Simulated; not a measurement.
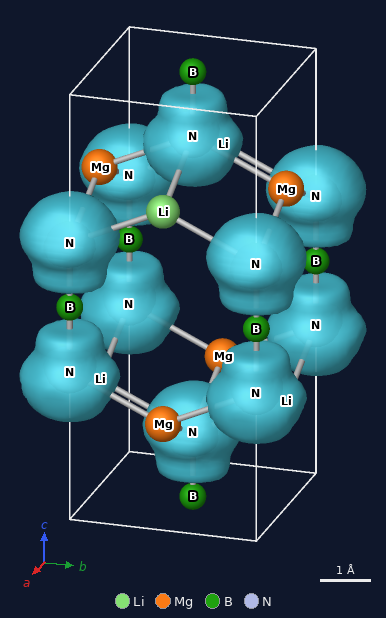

LiMgBN2. Isosurface of the electron localisation function at 0.75 (cyan), seen at an oblique angle. Only the valence region is drawn (cores and ρ < 0.01 e/Å³ removed). Sticks mark near contacts.

Space group I-4m2; a structure from a database of computed crystals, not necessarily the ambient phase; not relaxed (largest force 1.7 eV/Å); computed pressure about −11 GPa in this cell.

Theory: DFT PBEsol, scalar-relativistic, plane waves, PAW.

In a PAW calculation such maps are meaningful between the atoms, not at the nuclei.

Where are the electrons localised?

At this value the surface marks out four regions on N in which the atom's valence shell and bonds are merged, counted in one cell of 10 atoms. Regions shared between cells count once. Along the contacts the grid gives the following. B–N (1.40 Å): the ELF peaks at about 0.85 between the atoms. Li–N (2.17 Å): the ELF peaks at about 0.85 in the valence shell of N, 0.7 Å from its nucleus, and falls to about 0.05 next to Li; a closed-shell, largely ionic contact.

The PBEsol single point behind this (5 atoms in its input) took 25 s of wall time on one thread of Arm Neoverse N1, with a peak memory of 0.44 GiB. The command was `dft run input.yaml --threads 1 --pin off --max-ram 2048MiB --backend cpu --events-out ev --progress --plain --runs-dir out`. The host was shared with other jobs. The program was a development build.
